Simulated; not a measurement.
# Run report: CH$_{4}$BClSi, geometry relaxation

- system: CH$_{4}$BClSi
- method: RKS PBE0-D4/def2-TZVP

Figures and captions count atoms from 1; the log counts them from 0 in places.

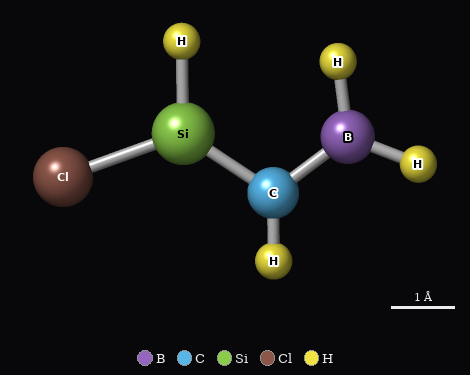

The starting structure (ball-and-stick view, seen on its broad side).

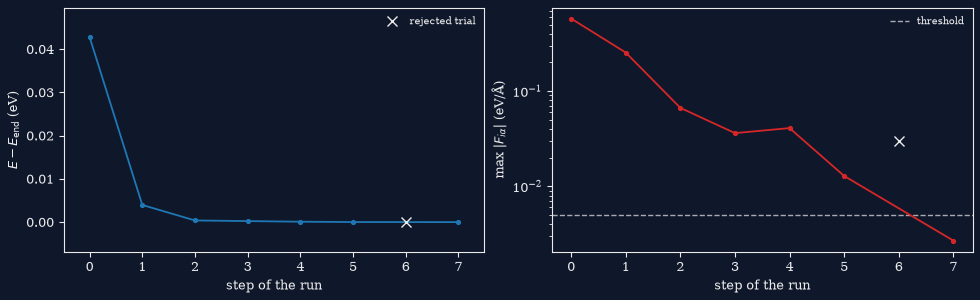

Progress of the relaxation, step by step (the first geometry is step 0 here and step 1 in the log).

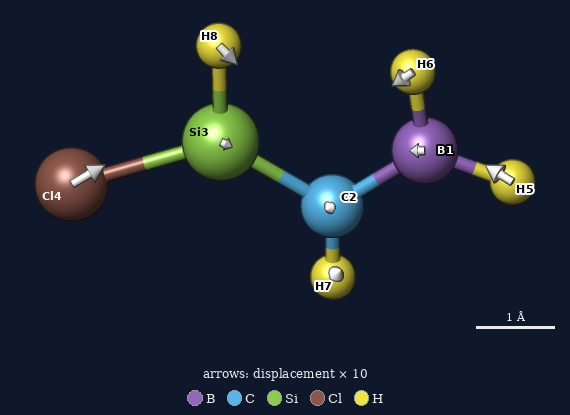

The starting structure with the displacements as white arrows, magnified 10 times (ball-and-stick view, seen at a tilt). The two geometries are laid on each other by the best rigid fit. Over 7 geometry steps the energy falls by 0.043 eV. Largest force component: 0.58 eV/Å at the start, 0.0027 eV/Å at the end. The line search rejected the trial step at point 6 (counted from 0) and went back. The largest move after the best rigid fit is that of Cl4, 0.052 Å. Largest moves by element: Cl 0.052 Å, H 0.045 Å, B 0.021 Å, Si 0.018 Å, C 0.016 Å. Among the contacts that change: Si3–Cl4 2.064 → 2.030 Å, C2–Si3 1.732 → 1.707 Å, B1–H5 1.219 → 1.198 Å, Si3–H8 1.489 → 1.470 Å. (Atoms are counted from 1 in the order of the input.)

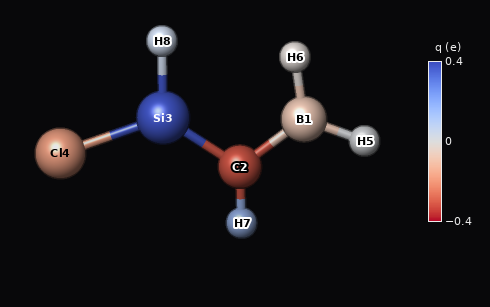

Mulliken charges, as the colour of each atom (ball-and-stick view, seen at a tilt; atoms are numbered from 1 in the order of the input). By element: B −0.08, C −0.31, Si +0.38, Cl −0.17 and H −0.02 to +0.14 e.

The input that produced these results follows, with the program's output.

Input:
```yaml
crystal:
  periodic: [false, false, false]
  atoms:
    - {symbol: B, position_ang: [-0.332474, 1.368436, -0.221112]}
    - {symbol: C, position_ang: [0.583017, 0.193970, -0.492271]}
    - {symbol: Si, position_ang: [0.015188, -1.191496, 0.379005]}
    - {symbol: Cl, position_ang: [0.893998, -3.058479, 0.424615]}
    - {symbol: H, position_ang: [-0.128305, 2.470248, -0.701413]}
    - {symbol: H, position_ang: [-1.310601, 1.229594, 0.502867]}
    - {symbol: H, position_ang: [1.486458, 0.190925, -1.120577]}
    - {symbol: H, position_ang: [-1.207282, -1.203200, 1.228886]}
basis:
  gaussian: {orbitals: def2-TZVP}
hamiltonian: {xc: pbe0, dispersion: d4}
relax: {f_tol: 0.005, max_steps: 200}
```

Launch command:
```bash
dft run in.yaml --threads 2 --pin off --events-out ev --progress --plain --max-ram 4352MiB
```

The program's output:
```
Functional definition: PBE0
  name "PBE0"
  cite "Adamo & Barone, J. Chem. Phys. 110, 6158 (1999) doi:10.1063/1.478522"
  cite "Perdew, Burke & Ernzerhof, Phys. Rev. Lett. 77, 3865 (1996) doi:10.1103/PhysRevLett.77.3865"
  parent pbe
  parameter a = 0.25
  parameter kappa = 0.804
  parameter beta = 0.06672455060314922
  exchange = (1 - a)*pbe_x(kappa = kappa, mu = beta*pi^2/3) + a*exact_x
  correlation = pbe_c(beta = beta)
1061 factors; their error is unknown
mean field evaluation 1: about -22161.2268 eV, gradient 5.7e1 eV
mean field evaluation 2: about -22133.2497 eV, gradient 1.0e2 eV
mean field evaluation 4: about -22169.8044 eV, gradient 6.1e0 eV
mean field evaluation 8: about -22169.8949 eV, gradient 1.4e-1 eV
mean field evaluation 16: about -22169.9609 eV, gradient 2.2e-4 eV
mean field -22169.96093960 eV, -814.7310371909 hartree, gradient 3.0e-5 eV, S^2 0.000000; 0 other end points of the search recorded, 0 dependent functions left out
the calculation of the forces begins
reference -22169.96097243 eV, -814.7310383974 hartree; 23, 23 occupied and 137, 137 virtual orbitals, 1061 factors
relax step   1: F+E_penalty+E_count = -22170.11705014 eV  Δ(F+E_penalty+E_count) = +0.000e0 eV  max|allowed force component| = 5.777e-1 eV/Å  Δτ_max = 0.0000 Å  (28 SCF iters, accepted)
these checks for a lower state are left out or cut short: starts, cluster_reference, orbital_swaps, neighbouring_geometries, increment
1061 factors; their error is unknown
mean field -22169.99867883 eV, -814.7324240821 hartree, gradient 1.8e-5 eV, S^2 0.000000; 0 other end points of the search recorded, 0 dependent functions left out
the calculation of the forces begins
reference -22169.99871151 eV, -814.7324252832 hartree; 23, 23 occupied and 137, 137 virtual orbitals, 1061 factors
relax step   2: F+E_penalty+E_count = -22170.15588646 eV  Δ(F+E_penalty+E_count) = -3.884e-2 eV  max|allowed force component| = 2.542e-1 eV/Å  Δτ_max = 0.0424 Å  (32 SCF iters, accepted)
these checks for a lower state are left out or cut short: starts, cluster_reference, orbital_swaps, neighbouring_geometries, increment
1061 factors; their error is unknown
mean field evaluation 32: about -22170.0020 eV, gradient 1.7e-5 eV
mean field -22170.00196364 eV, -814.7325447968 hartree, gradient 1.7e-5 eV, S^2 0.000000; 0 other end points of the search recorded, 0 dependent functions left out
the calculation of the forces begins
reference -22170.00199628 eV, -814.7325459961 hartree; 23, 23 occupied and 137, 137 virtual orbitals, 1061 factors
relax step   3: F+E_penalty+E_count = -22170.15947072 eV  Δ(F+E_penalty+E_count) = -3.584e-3 eV  max|allowed force component| = 6.670e-2 eV/Å  Δτ_max = 0.0144 Å  (32 SCF iters, accepted)
these checks for a lower state are left out or cut short: starts, cluster_reference, orbital_swaps, neighbouring_geometries, increment
1061 factors; their error is unknown
mean field -22170.00210714 eV, -814.7325500701 hartree, gradient 1.7e-5 eV, S^2 0.000000; 0 other end points of the search recorded, 0 dependent functions left out
the calculation of the forces begins
reference -22170.00213976 eV, -814.7325512691 hartree; 23, 23 occupied and 137, 137 virtual orbitals, 1061 factors
relax step   4: F+E_penalty+E_count = -22170.15961557 eV  Δ(F+E_penalty+E_count) = -1.448e-4 eV  max|allowed force component| = 3.624e-2 eV/Å  Δτ_max = 0.0047 Å  (32 SCF iters, accepted)
these checks for a lower state are left out or cut short: starts, cluster_reference, orbital_swaps, neighbouring_geometries, increment
1061 factors; their error is unknown
mean field -22170.00225332 eV, -814.7325554422 hartree, gradient 1.7e-5 eV, S^2 0.000000; 0 other end points of the search recorded, 0 dependent functions left out
the calculation of the forces begins
reference -22170.00228593 eV, -814.7325566406 hartree; 23, 23 occupied and 137, 137 virtual orbitals, 1061 factors
relax step   5: F+E_penalty+E_count = -22170.15976040 eV  Δ(F+E_penalty+E_count) = -1.448e-4 eV  max|allowed force component| = 4.090e-2 eV/Å  Δτ_max = 0.0084 Å  (32 SCF iters, accepted)
these checks for a lower state are left out or cut short: starts, cluster_reference, orbital_swaps, neighbouring_geometries, increment
1061 factors; their error is unknown
mean field -22170.00234078 eV, -814.7325586562 hartree, gradient 1.7e-5 eV, S^2 0.000000; 0 other end points of the search recorded, 0 dependent functions left out
the calculation of the forces begins
reference -22170.00237338 eV, -814.7325598545 hartree; 23, 23 occupied and 137, 137 virtual orbitals, 1061 factors
relax step   6: F+E_penalty+E_count = -22170.15983748 eV  Δ(F+E_penalty+E_count) = -7.708e-5 eV  max|allowed force component| = 1.286e-2 eV/Å  Δτ_max = 0.0039 Å  (33 SCF iters, accepted)
these checks for a lower state are left out or cut short: starts, cluster_reference, orbital_swaps, neighbouring_geometries, increment
1061 factors; their error is unknown
mean field -22170.00222390 eV, -814.7325543610 hartree, gradient 1.7e-5 eV, S^2 0.000000; 0 other end points of the search recorded, 0 dependent functions left out
the calculation of the forces begins
reference -22170.00225650 eV, -814.7325555592 hartree; 23, 23 occupied and 137, 137 virtual orbitals, 1061 factors
relax step   7: F+E_penalty+E_count = -22170.15979335 eV  Δ(F+E_penalty+E_count) = +4.413e-5 eV  max|allowed force component| = 2.989e-2 eV/Å  Δτ_max = 0.0063 Å  (32 SCF iters, rejected (line search))
these checks for a lower state are left out or cut short: starts, cluster_reference, orbital_swaps, neighbouring_geometries, increment
1061 factors; their error is unknown
mean field evaluation 64: about -22170.0023 eV, gradient 5.2e-4 eV
mean field -22170.00233835 eV, -814.7325585670 hartree, gradient 1.5e-5 eV, S^2 0.000000; 0 other end points of the search recorded, 0 dependent functions left out
the calculation of the forces begins
reference -22170.00237095 eV, -814.7325597652 hartree; 23, 23 occupied and 137, 137 virtual orbitals, 1061 factors
relax step   8: F+E_penalty+E_count = -22170.15985417 eV  Δ(F+E_penalty+E_count) = -1.669e-5 eV  max|allowed force component| = 2.692e-3 eV/Å  Δτ_max = 0.0024 Å  (24 SCF iters, accepted)
1061 factors; their error is unknown
mean field -22170.00233835 eV, -814.7325585670 hartree, gradient 1.8e-5 eV, S^2 0.000000; 1 other end points of the search recorded, 0 dependent functions left out
the calculation of the forces begins
reference -22170.00237095 eV, -814.7325597652 hartree; 23, 23 occupied and 137, 137 virtual orbitals, 1061 factors
Total energy: -22170.15988678 eV, -814.7383483650 hartree
Atom 0 at    -0.328536     1.347508    -0.218692 Å, force     0.000686    -0.000321    -0.000806 eV/Å
Atom 1 at     0.590337     0.188447    -0.478562 Å, force    -0.001047     0.002692    -0.000449 eV/Å
Atom 2 at     0.019555    -1.174501     0.376052 Å, force     0.001792    -0.000749    -0.000988 eV/Å
Atom 3 at     0.860631    -3.021594     0.410695 Å, force    -0.000900    -0.000028    -0.000130 eV/Å
Atom 4 at    -0.144283     2.428614    -0.701432 Å, force    -0.000991     0.000103    -0.000370 eV/Å
Atom 5 at    -1.286836     1.202485     0.496961 Å, force     0.000257    -0.000262     0.000712 eV/Å
Atom 6 at     1.475511     0.205120    -1.102054 Å, force     0.000273    -0.001616     0.001689 eV/Å
Atom 7 at    -1.186380    -1.176081     1.217032 Å, force    -0.000069     0.000180     0.000340 eV/Å
Dipole moment:     0.001294    -0.385765     0.127016 e Å
```

Trajectory as extended XYZ (Å, eV, eV/Å), 8 frames, from step=1 to step=8:
```
8
Properties=species:S:1:pos:R:3:forces:R:3 step=1 energy=-22170.11705
B    -0.3325    1.3684   -0.2211   -0.0140   0.0708  -0.0093
C     0.5830    0.1940   -0.4923   -0.0052  -0.3465   0.1351
Si    0.0152   -1.1915    0.3790    0.2222   0.0811  -0.1764
Cl    0.8940   -3.0585    0.4246   -0.2747   0.5777  -0.0171
H    -0.1283    2.4702   -0.7014   -0.0811  -0.4257   0.1822
H    -1.3106    1.2296    0.5029    0.3629   0.0190  -0.2588
H     1.4865    0.1909   -1.1206   -0.4900   0.0288   0.3342
H    -1.2073   -1.2032    1.2289    0.2800  -0.0052  -0.1900
8
Properties=species:S:1:pos:R:3:forces:R:3 step=2 energy=-22170.15589
B    -0.3293    1.3577   -0.2204    0.0104   0.0169  -0.0064
C     0.5822    0.1910   -0.4871   -0.0522  -0.2312   0.1162
Si    0.0150   -1.1823    0.3765    0.0544   0.2542  -0.1181
Cl    0.8773   -3.0200    0.4185   -0.0109   0.0153  -0.0030
H    -0.1316    2.4460   -0.6958   -0.0317  -0.1179   0.0531
H    -1.2934    1.2131    0.4966    0.0956   0.0137  -0.0731
H     1.4744    0.1901   -1.1086   -0.1306   0.0347   0.0814
H    -1.1946   -1.1956    1.2203    0.0650   0.0144  -0.0501
8
Properties=species:S:1:pos:R:3:forces:R:3 step=3 energy=-22170.15947
B    -0.3280    1.3523   -0.2186   -0.0059  -0.0042  -0.0089
C     0.5815    0.1880   -0.4836    0.0156  -0.0667   0.0222
Si    0.0171   -1.1764    0.3753   -0.0050   0.0374  -0.0108
Cl    0.8737   -3.0155    0.4148   -0.0017  -0.0094   0.0019
H    -0.1356    2.4349   -0.6938    0.0009   0.0079  -0.0017
H    -1.2882    1.2077    0.4941   -0.0056   0.0035   0.0080
H     1.4696    0.1920   -1.1031    0.0030   0.0344  -0.0139
H    -1.1899   -1.1830    1.2150   -0.0012  -0.0029   0.0033
8
Properties=species:S:1:pos:R:3:forces:R:3 step=4 energy=-22170.15962
B    -0.3297    1.3503   -0.2209    0.0154   0.0085   0.0285
C     0.5849    0.1885   -0.4804    0.0091  -0.0362  -0.0158
Si    0.0176   -1.1758    0.3747   -0.0080   0.0064   0.0089
Cl    0.8697   -3.0173    0.4140   -0.0009  -0.0048  -0.0011
H    -0.1375    2.4333   -0.6955   -0.0065   0.0025  -0.0138
H    -1.2874    1.2072    0.4956   -0.0105  -0.0021  -0.0045
H     1.4708    0.1959   -1.1031    0.0037   0.0248  -0.0037
H    -1.1885   -1.1820    1.2156   -0.0024   0.0009   0.0013
8
Properties=species:S:1:pos:R:3:forces:R:3 step=5 energy=-22170.15976
B    -0.3292    1.3476   -0.2191    0.0050  -0.0019   0.0142
C     0.5883    0.1878   -0.4793    0.0068  -0.0187  -0.0072
Si    0.0199   -1.1768    0.3751   -0.0192   0.0409   0.0028
Cl    0.8644   -3.0212    0.4127    0.0014  -0.0132   0.0013
H    -0.1420    2.4294   -0.6985   -0.0021   0.0041  -0.0074
H    -1.2870    1.2034    0.4972   -0.0052  -0.0006  -0.0015
H     1.4734    0.2034   -1.1030    0.0012   0.0035   0.0012
H    -1.1878   -1.1737    1.2148    0.0120  -0.0142  -0.0034
8
Properties=species:S:1:pos:R:3:forces:R:3 step=6 energy=-22170.15984
B    -0.3287    1.3478   -0.2187   -0.0020  -0.0015   0.0017
C     0.5888    0.1880   -0.4801    0.0113   0.0053  -0.0042
Si    0.0201   -1.1751    0.3753   -0.0129  -0.0007   0.0083
Cl    0.8612   -3.0218    0.4130    0.0041  -0.0024  -0.0028
H    -0.1429    2.4293   -0.6999    0.0000   0.0012  -0.0016
H    -1.2871    1.2034    0.4969   -0.0003  -0.0014   0.0002
H     1.4747    0.2055   -1.1026   -0.0026  -0.0022   0.0003
H    -1.1862   -1.1771    1.2161    0.0024   0.0015  -0.0021
8
Properties=species:S:1:pos:R:3:forces:R:3 step=7 energy=-22170.15979 accepted=F
B    -0.3283    1.3467   -0.2189    0.0074   0.0027  -0.0060
C     0.5914    0.1881   -0.4778   -0.0171   0.0085   0.0096
Si    0.0177   -1.1733    0.3775    0.0299  -0.0046  -0.0196
Cl    0.8612   -3.0196    0.4072   -0.0083  -0.0033   0.0066
H    -0.1449    2.4273   -0.7030   -0.0032   0.0020   0.0008
H    -1.2863    1.2016    0.4971   -0.0017  -0.0003   0.0017
H     1.4767    0.2046   -1.1010   -0.0008  -0.0051   0.0026
H    -1.1875   -1.1755    1.2188   -0.0061   0.0001   0.0043
8
Properties=species:S:1:pos:R:3:forces:R:3 step=8 energy=-22170.15985
B    -0.3285    1.3475   -0.2187    0.0007  -0.0003  -0.0008
C     0.5903    0.1884   -0.4786   -0.0010   0.0027  -0.0004
Si    0.0196   -1.1745    0.3761    0.0018  -0.0007  -0.0010
Cl    0.8606   -3.0216    0.4107   -0.0009   0.0000  -0.0001
H    -0.1443    2.4286   -0.7014   -0.0010   0.0001  -0.0004
H    -1.2868    1.2025    0.4970    0.0003  -0.0003   0.0007
H     1.4755    0.2051   -1.1021    0.0003  -0.0016   0.0017
H    -1.1864   -1.1761    1.2170   -0.0001   0.0002   0.0003
```

Summary:

| quantity | value |
| --- | --- |
| outcome | converged |
| total energy | −22170.1599 eV |
| mean-field energy | −22170.0024 eV |
| dispersion energy | −0.1575 eV |
| SCF solution under orbital rotations | stable |
| largest force (length of the vector) at the end | 0.003 eV/Å |
| dipole moment | 1.95 D |
| hardware | 2 threads of Arm Neoverse V1, 23 GiB of memory available, shared host |
| wall time | 35 s (CPU time 67 s) |
| peak memory | 0.33 GiB |
